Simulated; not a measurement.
# Soft modes of AgCl

Chlorargyrite (AgCl), cubic, space group Fm3̄m (No. 225), with a = 5.769 Å. Frequencies computed with RPBE by density-functional perturbation theory on 4 × 4 × 4 wavevectors (a plane-wave cutoff of 420 eV and 8 × 8 × 8 k-points), at the computed lattice constants.

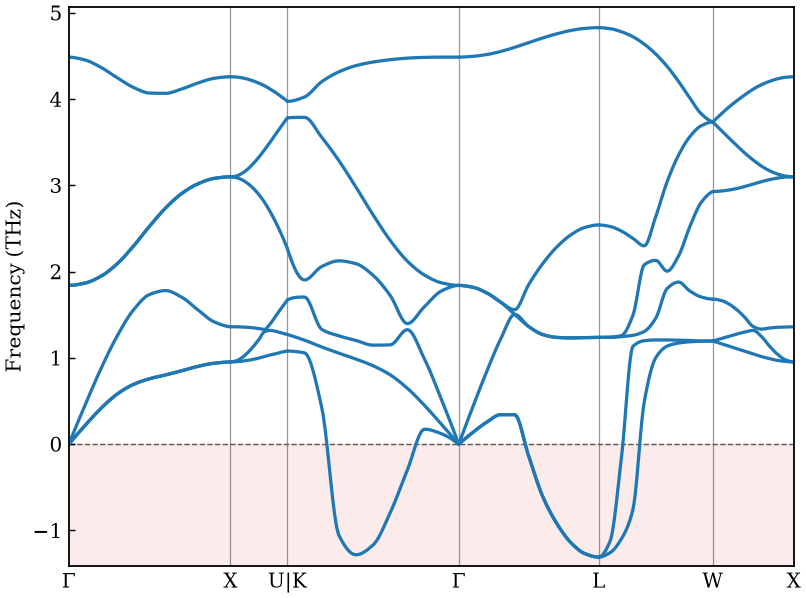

What lies below zero in the plot are imaginary frequencies. Two branches dip below zero; the softest mode has 1.31i THz, at L. A static lattice of this kind isn't a minimum of the energy with RPBE: displacing the atoms along the softest mode lowers it. In it Cl has 100 % of the kinetic energy. Interpolated over the whole Brillouin zone, roughly 5 % of the modes are imaginary. Vibrations at finite temperature, which this calculation leaves out, can still hold such a structure together.

Measured cost: 58 s on 4 threads of Intel Xeon Platinum 8559C (Emerald Rapids), shared host (DFPT phonons, RPBE, AgCl, 2 atoms, k-mesh 8×8×8, cutoff 420 eV, q-mesh 4×4×4).
